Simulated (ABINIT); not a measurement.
## Run report: ScB2, optical-spectrum calculation (part 1 of 2)

System: ScB2 (P6/mmm, 3 atoms in the cell).
Method: Kohn-Sham DFT of a periodic cell, LDA, PseudoDojo NC SR LDA v0.4.1 standard, no spin polarisation (ABINIT 10.8.3).

The structure derives from an entry of the Crystallography Open Database.

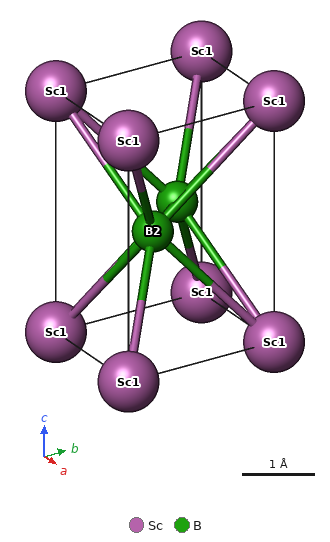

**Figure 1.** The structure as given in the input (ball-and-stick view of the cell of the calculation, seen slightly off an axis; atoms are numbered from 1 in the order of the input). An atom can appear more than once, as a periodic image. Near neighbours in the periodic cell (some may lie outside the picture): Sc has 12 B at 2.49 Å; B has 3 B at 1.79 Å and 6 Sc at 2.49 Å.

Input file
```
ndtset 3

pp_dirpath "./"
pseudos "Sc.upf, B.upf"

acell 3*1.0 Angstrom
rprim
     3.0976066200     0.0000000000     0.0000000000
    -1.5488033100     2.6826060300     0.0000000000
     0.0000000000     0.0000000000     3.4582563300
ntypat 2
znucl 21 5
natom 3
typat 1 2 2
chkprim 0
chksymtnons 0
tolsym 1.0e-6
xred
            0.0            0.0            0.0
            2/3            1/3            1/2
            1/3            2/3            1/2

ecut 39.0
ecutsm 0.5

ngkpt 12 12 8
nshiftk 1
shiftk 0.0 0.0 0.5
istwfk *1

ixc 7

occopt 3
tsmear 0.00183747

nstep 80

iomode 3
prteig 0
prtebands 0

nband1 13
tolvrs1 1.0e-12
prtden1 1
prtwf1 0
kptopt1 1

iscf2 -3
getden2 1
nband2 18
nbdbuf2 4
tolwfr2 1.0e-12
nstep2 120
prtden2 0
kptopt2 1

optdriver3 8
wfk_task3 "wfk_optics_fullbz"
getwfk3 2
nband3 14
kptopt3 1
prtevk3 1
inclvkb3 2
```

File optic.abi
```
&FILES
 ddkfile_1 = 'runo_DS3_1_EVK.nc',
 ddkfile_2 = 'runo_DS3_2_EVK.nc',
 ddkfile_3 = 'runo_DS3_3_EVK.nc',
 wfkfile = 'runo_DS3_WFK.nc'
/
&PARAMETERS
 broadening = 0.005512,
 domega = 0.002,
 maxomega = 0.8,
 scissor = 0.000000,
 tolerance = 0.002
/
&COMPUTATIONS
 num_lin_comp = 2,
 lin_comp = 11,33,
 num_nonlin_comp = 0
/
```

Run on 1 thread of Intel Xeon (Granite Rapids), 32 GiB of memory available, shared host.

Launched with:
```bash
abinit run.abi > log 2>&1
optic optic.abi > optic.log 2>&1
```

The program's output
```
.Version 10.8.3 of ABINIT
 DATASET    1 : space group P6/m m m (#191); Bravais hP (primitive hexag.)
================================================================================
 Values of the parameters that define the memory need for DATASET  1.
     intxc =       0    ionmov =       0      iscf =       7    lmnmax =       6
     lnmax =       6     mgfft =      40  mpssoang =       3    mqgrid =    3001
     natom =       3  nloc_mem =       1    nspden =       1   nspinor =       1
    nsppol =       1      nsym =      24    n1xccc =    2501    ntypat =       2
    occopt =       3   xclevel =       1
       mpw =        2274          nfft =       51840          nkpt =          76
================================================================================
================================================================================

 DATASET    2 : space group P6/m m m (#191); Bravais hP (primitive hexag.)
================================================================================
 Values of the parameters that define the memory need for DATASET  2.
     intxc =       0    ionmov =       0      iscf =      -3    lmnmax =       6
     lnmax =       6     mgfft =      40  mpssoang =       3    mqgrid =    3001
     natom =       3  nloc_mem =       1    nspden =       1   nspinor =       1
    nsppol =       1      nsym =      24    n1xccc =    2501    ntypat =       2
    occopt =       3   xclevel =       1
       mpw =        2274          nfft =       51840          nkpt =          76
================================================================================
================================================================================

 DATASET    3 : space group P6/m m m (#191); Bravais hP (primitive hexag.)
================================================================================
 Values of the parameters that define the memory need for DATASET  3.
     intxc =       0    ionmov =       0      iscf =       7    lmnmax =       6
     lnmax =       6     mgfft =      40  mpssoang =       3    mqgrid =    3001
     natom =       3  nloc_mem =       1    nspden =       1   nspinor =       1
    nsppol =       1      nsym =      24    n1xccc =    2501    ntypat =       2
    occopt =       3   xclevel =       1
       mpw =        2274          nfft =       51840          nkpt =          76
================================================================================
================================================================================

--------------------------------------------------------------------------------
------------- Echo of variables that govern the present computation ------------
--------------------------------------------------------------------------------
 -outvars: echo values of preprocessed input variables --------
            acell      1.8897261259E+00  1.8897261259E+00  1.8897261259E+00 Bohr
              amu      4.49559100E+01  1.08110000E+01
          chkprim           0
      chksymtnons           0
             ecut      3.90000000E+01 Hartree
           ecutsm      5.00000000E-01 Hartree
           getden1          0
           getden2          1
           getden3          0
           getwfk1          0
           getwfk2          0
           getwfk3          2
             iscf1          7
             iscf2         -3
             iscf3          7
              ixc           7
           jdtset        1    2    3
                       outvar_i_n : Printing only first  50 k-points.
         kptrlatt       12    0    0      0   12    0      0    0    8
          kptrlen      5.22812587E+01
            natom           3
            nband1         13
            nband2         18
            nband3         14
           nbdbuf1          0
           nbdbuf2          4
           nbdbuf3          0
           ndtset           3
            ngfft          36      36      40
             nkpt          76
            nstep1         80
            nstep2        120
            nstep3         80
             nsym          24
           ntypat           2
                       prtocc : prtvol=0, do not print more k-points.
                       prtocc : prtvol=0, do not print more k-points.
                       prtocc : prtvol=0, do not print more k-points.
           occopt           3
        optdriver1          0
        optdriver2          0
        optdriver3          8
           prtden1          1
           prtden2          0
           prtden3          1
        prtebands           0
           prteig           0
           prtevk1          0
           prtevk2          0
           prtevk3          1
            prtwf1          0
            prtwf2          1
            prtwf3          1
            rprim      3.0976066200E+00  0.0000000000E+00  0.0000000000E+00
                      -1.5488033100E+00  2.6826060300E+00  0.0000000000E+00
                       0.0000000000E+00  0.0000000000E+00  3.4582563300E+00
           shiftk      0.00000000E+00  0.00000000E+00  5.00000000E-01
          spgroup         191
           tolsym      1.00000000E-06
           tolvrs1     1.00000000E-12
           tolvrs2     0.00000000E+00
           tolvrs3     0.00000000E+00
           tolwfr1     0.00000000E+00
           tolwfr2     1.00000000E-12
           tolwfr3     0.00000000E+00
           tsmear      1.83747000E-03 Hartree
            typat      1  2  2
         wfk_task1          0
         wfk_task2          0
         wfk_task3          7
                       outvars : Printing only first  50 k-points.
           xangst      0.0000000000E+00  0.0000000000E+00  0.0000000000E+00
                       1.5488033100E+00  8.9420201000E-01  1.7291281650E+00
                       2.1016726588E-17  1.7884040200E+00  1.7291281650E+00
            xcart      0.0000000000E+00  0.0000000000E+00  0.0000000000E+00
                       2.9268140788E+00  1.6897969001E+00  3.2675786684E+00
                       3.9715857314E-17  3.3795938003E+00  3.2675786684E+00
             xred      0.0000000000E+00  0.0000000000E+00  0.0000000000E+00
                       6.6666666667E-01  3.3333333333E-01  5.0000000000E-01
                       3.3333333333E-01  6.6666666667E-01  5.0000000000E-01
            znucl       21.00000    5.00000

================================================================================

 chkinp: Checking input parameters for consistency, jdtset=   1.

 chkinp: Checking input parameters for consistency, jdtset=   2.

 chkinp: Checking input parameters for consistency, jdtset=   3.

================================================================================
== DATASET  1 ==================================================================

--- !DatasetInfo
iteration_state: {dtset: 1, }
dimensions: {natom: 3, nkpt: 76, mband: 13, nsppol: 1, nspinor: 1, nspden: 1, mpw: 2274, }
cutoff_energies: {ecut:  39.0, pawecutdg:  -1.0, }
electrons: {nelect:   1.70000000E+01, charge:   0.00000000E+00, occopt:   3.00000000E+00, tsmear:   1.83747000E-03, }
meta: {optdriver: 0, ionmov: 0, optcell: 0, iscf: 7, paral_kgb: 0, }
...

 Exchange-correlation functional for the present dataset will be:
  LDA: Perdew-Wang 92 LSD fit to Ceperley-Alder data - ixc=7
  J.P.Perdew and Y.Wang, PRB 45, 13244 (1992)

 Real(R)+Recip(G) space primitive vectors, cartesian coordinates (Bohr,Bohr^-1):
 R(1)=  5.8536282  0.0000000  0.0000000  G(1)=  0.1708342  0.0986312  0.0000000
 R(2)= -2.9268141  5.0693907  0.0000000  G(2)=  0.0000000  0.1972624  0.0000000
 R(3)=  0.0000000  0.0000000  6.5351573  G(3)=  0.0000000  0.0000000  0.1530185
 Unit cell volume ucvol=  1.9392640E+02 bohr^3
 Angles (23,13,12)=  9.00000000E+01  9.00000000E+01  1.20000000E+02 degrees

 getcut: wavevector=  0.0000  0.0000  0.0000  ngfft=  36  36  40
         ecut(hartree)=     39.000   => boxcut(ratio)=   2.17724

--- Pseudopotential description ------------------------------------------------
- pspini: atom type   1  psp file is ./Sc.upf
  21.00000  11.00000  180309                  znucl, zion, pspdat
12 -1012 2 -1 1622                            pspcod,pspxc,lmax,lloc,mmax
     nproj     2     2     2

- pspini: atom type   2  psp file is ./B.upf
   5.00000   3.00000  180309                  znucl, zion, pspdat
12 -1012 1 -1 1498                            pspcod,pspxc,lmax,lloc,mmax
     nproj     2     2     0

   3.40822829E+02                                ecore*ucvol(ha*bohr**3)
--------------------------------------------------------------------------------

================================================================================

--- !BeginCycle
iteration_state: {dtset: 1, }
solver: {iscf: 7, nstep: 80, nline: 4, wfoptalg: 0, }
tolerances: {tolvrs: 1.00E-12, }
...

     iter   Etot(hartree)      deltaE(h)  residm     vres2
 ETOT  1  -54.241242555932    -5.424E+01 1.122E-01 9.036E+02
 ETOT  2  -54.271426213575    -3.018E-02 1.587E-01 7.597E+02
 ETOT  3  -54.379678809651    -1.083E-01 5.817E-02 9.018E+00
 ETOT  4  -54.380974817695    -1.296E-03 2.467E-02 6.496E-01
 ETOT  5  -54.381061178533    -8.636E-05 8.618E-03 1.021E-02
 ETOT  6  -54.381062403485    -1.225E-06 1.000E-02 9.935E-04
 ETOT  7  -54.381062544292    -1.408E-07 1.858E-02 7.075E-06
 ETOT  8  -54.381062545702    -1.409E-09 7.028E-03 2.029E-08
 ETOT  9  -54.381062545730    -2.814E-11 4.716E-03 4.839E-09
 ETOT 10  -54.381062545731    -1.705E-12 1.683E-03 1.749E-10
 ETOT 11  -54.381062545733    -1.044E-12 2.334E-03 4.963E-12
 ETOT 12  -54.381062545732     8.953E-13 8.830E-04 9.878E-13

 At SCF step   12       vres2   =  9.88E-13 < tolvrs=  1.00E-12 =>converged.

 Cartesian components of stress tensor (hartree/bohr^3)
  sigma(1 1)= -1.37479392E-05  sigma(3 2)=  0.00000000E+00
  sigma(2 2)= -1.37479806E-05  sigma(3 1)=  0.00000000E+00
  sigma(3 3)=  1.31839012E-05  sigma(2 1)=  0.00000000E+00
```

Run time: the ABINIT run behind this (3 atoms in its input) took 2 min (wall time) on one thread of Intel Xeon 6975P-C (Granite Rapids). The machine was shared with other jobs.
